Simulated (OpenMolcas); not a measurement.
# H2Se (hydrogen selenide): r2SCANh/ANO-RCC-VDZP (sfX2C)

Aim: the vertical electron affinity of H2Se (hydrogen selenide) at r2SCANh/ANO-RCC-VDZP (sfX2C), from 2 runs. 

Program for the calculation: OpenMolcas 26.06.

**What was measured.**

From NIST CCCBDB, for the gas: dipole moment 0.63 D.

How close the calculation comes is told below.

### 1 The structure to begin with

The species is H2Se (3 atoms), meant as a singlet with charge 0. As SMILES, `[SeH2]`. The shape is that of a PBE0-D4/def2-TZVP optimisation.

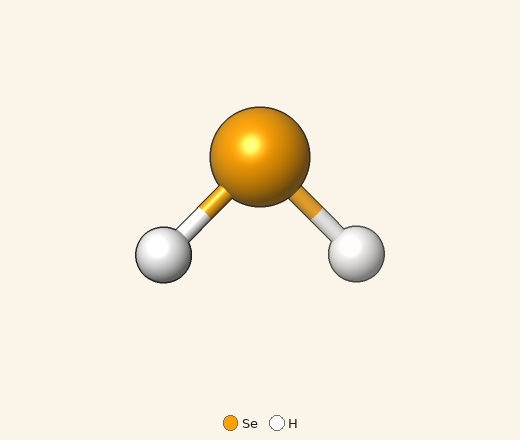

The structure, seen from a chosen angle (selenium orange, hydrogen white).

### 2 Energy and forces at r2SCANh/ANO-RCC-VDZP (sfX2C)

Input file coord.xyz:

```xyz
3

Se     0.560660    -0.274700     0.280190
H      0.045430     1.091880     0.143880
H     -0.606090    -0.817190    -0.424060
```

Input file job.input:

```
&GATEWAY
 Coord=coord.xyz
 Basis=ANO-RCC-VDZP
 Group=NoSym
 RX2C

&SEWARD
 Expert

&SCF
 KSDFT=HYB_MGGA_XC_R2SCANH
 PrOrbitals=1 1

&ALASKA
```

Launch:

```bash
export MOLCAS_MEM=1860
pymolcas job.input > job.log
```

The log of the run:

```text
--- Start Module: gateway ---
[...]
--- Stop Module: gateway /rc=_RC_ALL_IS_WELL_ ---
[...]
 ###    WARNING:  EXPERT option is ON!                                       ###
 ###############################################################################
               SEWARD will generate:
[...]
      Basis functions           37
[...]
--- Start Module: scf ---
[...]
       Convergence after   9 Iterations
[...]
::    Total KS-DFT energy                           -2431.0567393061
[...]
      Total spin, S                                     0.0000000000
[...]
      Total electronic charge=   36.000000
      Total            charge=   -0.000000
[...]
      Dipole Moment (debye):
      Origin of the operator (angstrom)=    0.5400   -0.2646    0.2699
                   X= -5.9556E-01               Y=  2.9179E-01               Z= -2.9763E-01           Total=  7.2693E-01
      Quadrupole Moment (debye*angstrom):
[...]
--- Stop Module: scf /rc=_RC_ALL_IS_WELL_ ---
[...]
--- Start Module: alaska ---
[...]
 *              Molecular gradients               *
 **************************************************
  Irreducible representation: a
 ------------------------------------------------------------------------------------------
                              X                       Y                       Z
 ------------------------------------------------------------------------------------------
  SE1              -2.95524113643175E-03    1.44286133695637E-03   -1.47741602231033E-03
  H2                1.22990585809868E-03   -1.44073489205532E-03    5.23483025199667E-04
  H3                1.72533527831042E-03   -2.12644485930724E-06    9.53932997109774E-04
 ------------------------------------------------------------------------------------------
--- Stop Module: alaska /rc=_RC_ALL_IS_WELL_ ---
[...]
```

Run time: 7.2 s. Hardware: 1 thread of Arm Neoverse V1, shared host; peak memory 0.41 GiB.

### 3 The doublet anion

coord.xyz is that of step 2.

Input file job.inp:

```
&GATEWAY
COORD
coord.xyz
BASIS
ANO-RCC-VDZP
GROUP
NoSym
RX2C
&SEWARD
EXPERT
&SCF
UHF
CHARGE
-1
SPIN
2
KSDFT
HYB_MGGA_XC_R2SCANH
PRORBITALS
1 1
&ALASKA
```

Launch:

```bash
export MOLCAS_MEM=1860
pymolcas job.inp > job.log
```

The log of the run:

```text
--- Start Module: gateway ---
[...]
--- Stop Module: gateway /rc=_RC_ALL_IS_WELL_ ---
[...]
 ###    WARNING:  EXPERT option is ON!                                       ###
 ###############################################################################
               SEWARD will generate:
[...]
      Basis functions           37
[...]
--- Start Module: scf ---
[...]
       Convergence after  14 Iterations
[...]
::    Total KS-DFT energy                           -2431.0099616060
[...]
      Total spin, S                                     0.5013261516
[...]
      Total electronic charge=   37.000000
      Total            charge=   -1.000000
[...]
      Dipole Moment (debye):
      Origin of the operator (angstrom)=    0.5400   -0.2646    0.2699
                   X=  1.1340E+00               Y= -5.5564E-01               Z=  5.6672E-01           Total=  1.3842E+00
      Center of Charge (angstrom)
[...]
--- Stop Module: scf /rc=_RC_ALL_IS_WELL_ ---
[...]
--- Start Module: alaska ---
[...]
 *              Molecular gradients               *
 **************************************************
  Irreducible representation: a
 ------------------------------------------------------------------------------------------
                              X                       Y                       Z
 ------------------------------------------------------------------------------------------
  SE1              -1.27644013505375E-01    6.25315946554346E-02   -6.37902320612018E-02
  H2                3.36778631020316E-02   -1.19583242907861E-01    5.61912073286519E-03
  H3                9.39661504033502E-02    5.70516482524523E-02    5.81711113283281E-02
 ------------------------------------------------------------------------------------------
--- Stop Module: alaska /rc=_RC_ALL_IS_WELL_ ---
[...]
```

It took 9 s on 1 thread of Arm Neoverse V1, shared host; peak memory 0.41 GiB.

### 4 Summary of results

Level: r2SCANh/ANO-RCC-VDZP (sfX2C).

```
                                         quantity           value
                       singlet H2Se: total energy  -2431.05674 Eh
                      singlet H2Se: dipole moment          0.73 D
                        singlet H2Se: HOMO energy        -6.56 eV
                        singlet H2Se: LUMO energy        -0.13 eV
                      singlet H2Se: HOMO–LUMO gap         6.43 eV
           singlet H2Se: largest force on an atom      0.185 eV/Å
                      doublet anion: total energy  -2431.00996 Eh
doublet anion: HOMO energy (highest over α and β)         2.90 eV
 doublet anion: LUMO energy (lowest over α and β)         4.62 eV
                              doublet anion: ⟨S²⟩           0.753
vertical electron affinity (to the doublet anion)       -1.273 eV
```

What this shows: This program's gradients are faulty for this kind of reference, so any forces in the log (doublet anion) can't be trusted; the energy can. The anion lies 1.27 eV (29 kcal/mol) above the neutral: the electron isn't bound at this level, and such a value depends on the basis. Without diffuse functions anions come out too high. At r2SCANh/ANO-RCC-VDZP: The measured dipole moment is 0.63 D (NIST CCCBDB); the computed value is 0.10 D (15 %) too high. Mulliken charges (doublet anion) run from -0.51 on H2 to +0.02 on Se1. The HOMO (doublet anion) lies at positive energy, 2.90 eV; only total energies tell whether the electron is bound.
